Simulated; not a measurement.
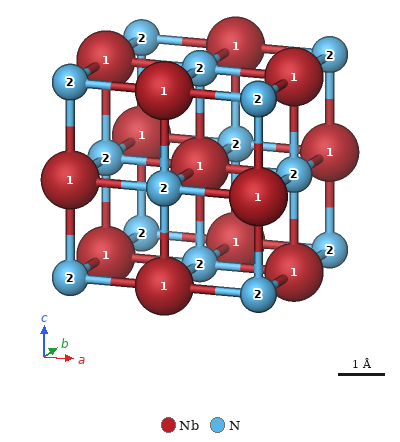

Figure 1. The structure as given in the input (ball-and-stick view of the cell 4 times as large as that of the calculation, set on its symmetry axes, seen slightly off an axis; atoms are numbered from 1 in the order of the input). An atom can appear more than once, as a periodic image.

# Run report: NbN, single-point calculation

- system: NbN (Fm-3m, 2 atoms in the cell)
- method: DFT PBEsol, scalar-relativistic, plane waves, PAW, no spin polarisation

The structure derives from an entry of the Crystallography Open Database. Figures and captions count atoms from 1; the log counts them from 0 in places.

Input
```yaml
crystal:
  lattice:
    - [0.0, 2.1945, 2.1945]
    - [2.1945, 0.0, 2.1945]
    - [2.1945, 2.1945, 0.0]
  atoms:
    - { symbol: Nb, position: [0.5, 0.5, 0.5] }
    - { symbol: "N", position: [0.0, 0.0, 0.0] }
basis:
  ecutwfc: 420
kpoints:
  mp_grid: { grid: [8, 8, 8] }
hamiltonian:
  xc: pbesol
scf:
  occupations: { method: gaussian, width: 0.1 }
output:
  forces: true
  stress: true
  eigenvalues: true
```

Machine: 2 threads of AMD EPYC (Zen 5), 32 GiB of memory available, shared host.

Run as:
```bash
dft run input.yaml --threads 2 --pin off --max-ram 5120MiB --backend cpu --events-out ev --progress --plain --runs-dir out
```

Log
```
Engine: dft, x86_64-unknown-linux-gnu
Pseudopotentials: kind: paw
Pseudopotential: Nb, paw, valence charge 13, recommended cutoff 420 eV (normal), Nb.paw
Pseudopotential: N, paw, valence charge 5, recommended cutoff 420 eV (normal), N.paw
Functional definition: PBEsol
  exchange = pbesol_x
  correlation = pbesol_c
Crystal: 2 atoms, lattice volume = 21.137 Å³
Basis set: ecut = 420 eV, 411 PW (Γ), exchange–correlation on 48×48×48 points (8 copies of the dense FFT grid, shifted against one another)
Bands: 13, of which v1, the nominal top of the filled ones, is band 9 counted from 1 (8 counted from 0)
Symmetry: 48 space group operations
Space group: Fm-3m (ITA 225), of the structure as read, at distance tolerance 2.8e-5 Å
k-points: 29 of 512
Non-local potential: Nb, projectors of the file, l = 0: 3, l = 1: 2, l = 2: 2, l = 3: 1
Non-local potential: N, projectors of the file, l = 0: 2, l = 1: 2, l = 2: 1
PAW form: soft (Blöchl's): semilocal exchange-correlation on the pseudo side does not see the compensation charge
PAW frozen core: Nb, regenerated for the run's functional, and the local potential with it (the file was generated under x = pbe(κ = 0.804, μ = 0.2195149727645171), c = pbe(β = 0.06672455060314922))
PAW frozen core: N, regenerated for the run's functional, and the local potential with it (the file was generated under x = pbe(κ = 0.804, μ = 0.2195149727645171), c = pbe(β = 0.06672455060314922))
PAW one-centre angular grid: Nb, 590 points (default); XC on 64 Gauss nodes
PAW one-centre angular grid: N, 110 points (default); XC on 64 Gauss nodes
Initial density: superposition of atomic densities (neutral atoms: chi_scale 0, normalization atom), corrected by the library's trained network
Initial wavefunctions: pseudopotential atomic-orbital guess
Functional: x = pbesol(κ = 0.804, μ = 0.12345679012345678), c = pbesol(β = 0.046)
SCF iter   1: F=—  HF=-4876.238107 eV  |F-HF|=—  |Δ(HF+E_count)|=         —  Δρ=1.12e-2  dr2=2.44e-2  ethr=1.77e-3  ⟨swp⟩=5.1  Hψ=4404  notcnv=0  defer=1
automatic band count: the SCF goes on with 17 bands, as 13 were too few: the levels above may hold too much charge
preconditioner: auto → none  [metal: Δε(μ)=0.027 eV  Ē_g=14.980 eV  σ=0.100 eV  W_gap=0.15  n_scr=8 (ndim 8)  ℏωp=25.5 eV  f_vac=0.000  D(μ)=1.58/eV (n_scr^D=14)  sad-step TF]
SCF iter   2: F=—  HF=-4876.234425 eV  |F-HF|=—  |Δ(HF+E_count)|=   3.68e-3  Δρ=7.10e-3  dr2=1.09e-2  ethr=1.36e-4  ⟨swp⟩=1.0  Hψ=725  notcnv=0  defer=1
SCF iter   3: F=—  HF=-4876.231863 eV  |F-HF|=—  |Δ(HF+E_count)|=   2.56e-3  Δρ=7.74e-4  dr2=7.50e-5  ethr=6.06e-5  ⟨swp⟩=2.0  Hψ=515  notcnv=0  defer=1
SCF iter   4: F=—  HF=-4876.231836 eV  |F-HF|=—  |Δ(HF+E_count)|=   2.72e-5  Δρ=1.27e-4  dr2=3.16e-6  ethr=4.17e-7  ⟨swp⟩=2.1  Hψ=666  notcnv=0  defer=1
iter 5 did not close the SCF: its close was put off for the readings that it lacked (scf_convergence_deferred on its scf_iter line)
SCF iter   5: F=-4876.231836 eV  HF=-4876.231836 eV  |F-HF|=2.16e-8  |Δ(HF+E_count)|=   5.14e-7  Δρ=1.43e-5  dr2=3.02e-8  ethr=1.76e-8  ⟨swp⟩=2.1  Hψ=526  notcnv=0  defer=1
SCF iter   6: F=-4876.231836 eV  HF=-4876.231836 eV  |F-HF|=7.82e-11  |Δ(HF+E_count)|=   7.84e-9  Δρ=1.04e-6  dr2=4.16e-11  ethr=1.68e-10  ⟨swp⟩=5.0  Hψ=2075  notcnv=0
SCF 1 converged in 6 iterations: F = -4876.231836 eV  dr2 = 4.16e-11
  greatest PAW one-centre occupation: 0.998 electrons in one spin orbital (limit 2), on the Nb atom at site 0 (counted from 0), in its partial waves of l = 0
```

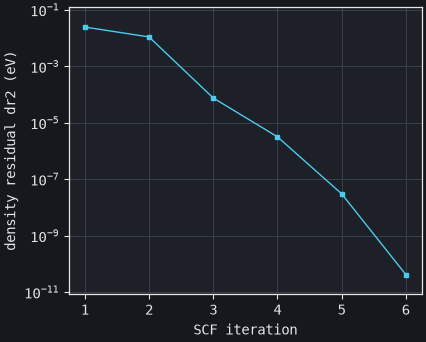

Figure 2. Convergence of the self-consistent field: density residual dr2 against the SCF iteration. The residual falls at every step.

```
SCF converged after 6 iterations
Free energy (F): -4876.231836 eV
Harris-Foulkes:  -4876.231836 eV  (|F-HF|=7.82e-11)
Internal energy: -4876.224746 eV  (E = F + TS)
E sigma→0 (E₀):  -4876.228291 eV
Entropy (-TS):   -0.007089 eV (-3.545 meV/atom)
Fermi energy:    20.573244 eV
--- Per-component energies (eV) ---
  E_band       = -10.363773
  E_kinetic    = 528.365183
  E_local      = -720.679183  (includes V_loc(G=0)·N_el)
  E_nonlocal   = 165.545854
  E_hartree    = 217.092912
  E_xc         = -235.636220
  E_vxc        = -290.745848  (∫ρ·V_xc dr)
  E_paw        = -3139.641805  (= ΣΔE_a)
  E_vpaw       = -127.035672  (= ΣTr[D̂ρ^β])
  E_aug_tail   = 0.000096  (compensation charges beyond the density's cutoff)
  E_ewald      = -1691.488391
  E_core_change = 0.216808  (= ΣΔE_core)
  E_smearing   = -0.007089  (= −TS)
  E_closure    = -0.000000  (closes the sum)
  Σ components = -4876.231836   (vs F -4876.231836, Δ=0.00e0)
--- Forces (eV/Å), atoms counted from 1 ---
  atom   1  Nb     0.00000000     0.00000000     0.00000000
  atom   2  N     -0.00000000     0.00000000    -0.00000000
  max |Σ_I F_I| component: 3.81e-29 eV/Å
--- Stress (GPa, compression-positive) ---
       -1.751473      -0.000000       0.000000
       -0.000000      -1.751473       0.000000
        0.000000       0.000000      -1.751473
  P = ⅓ Tr σ = -1.7515 GPa (-17.515 kbar)
--- Band table (eV; the first three rows and the last of 29) ---
  k-point 0: bands = ["-35.7270", "-11.4163", "-11.4163", "-11.4163", "2.9540", "17.2067", "17.2067", "17.2067", "18.4981", "18.4981", "18.4981", "20.3701", "20.3701", "23.7692", "29.8146", "43.2690", "43.2690"]
  k-point 1: bands = ["-35.7067", "-11.5880", "-11.4302", "-11.4302", "3.2936", "15.7721", "16.1007", "16.1007", "18.9821", "18.9821", "19.1624", "21.7466", "21.7466", "24.6212", "30.7948", "40.6575", "41.4521"]
  k-point 2: bands = ["-35.6573", "-11.9828", "-11.4636", "-11.4636", "4.1465", "13.6978", "14.6842", "14.6842", "20.0191", "20.0452", "20.0452", "24.1564", "24.1564", "26.1022", "32.5195", "37.7607", "37.7607"]
  k-point 28: bands = ["-35.5406", "-12.0436", "-12.0436", "-11.8074", "4.3236", "13.8162", "14.4943", "14.4943", "20.4321", "20.4321", "23.3950", "24.0385", "25.1332", "32.2749", "32.3841", "32.3841", "36.5305"]
```

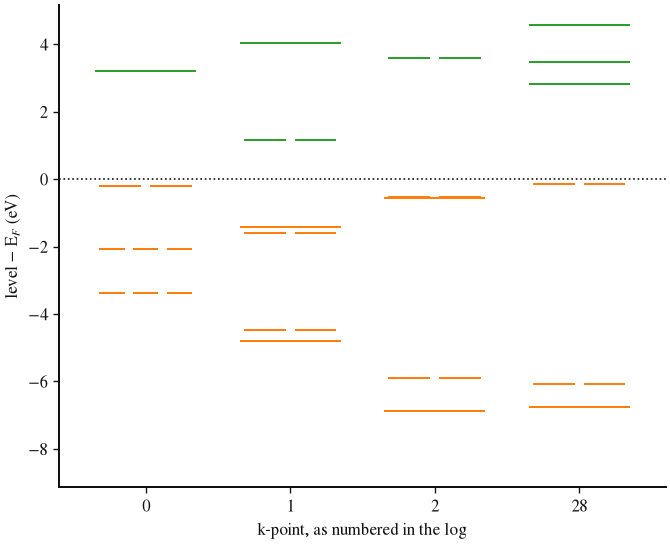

Figure 3. Kohn–Sham levels near the Fermi level (dotted) at the few k-points that the log prints; levels within 0.02 eV of each other stand side by side. The system is metallic on the full mesh.

Summary

- outcome: converged
- space group (tolerance 0.01 Å): Fm-3m (225)
- electrons treated: 18
- free energy: −4876.2318 eV
- Fermi energy: 20.573 eV
- gap on the k-point mesh: none (metallic)
- pressure: −1.75 GPa
- largest force (length of the vector): under 0.001 eV/Å
- peak memory: 0.33 GiB
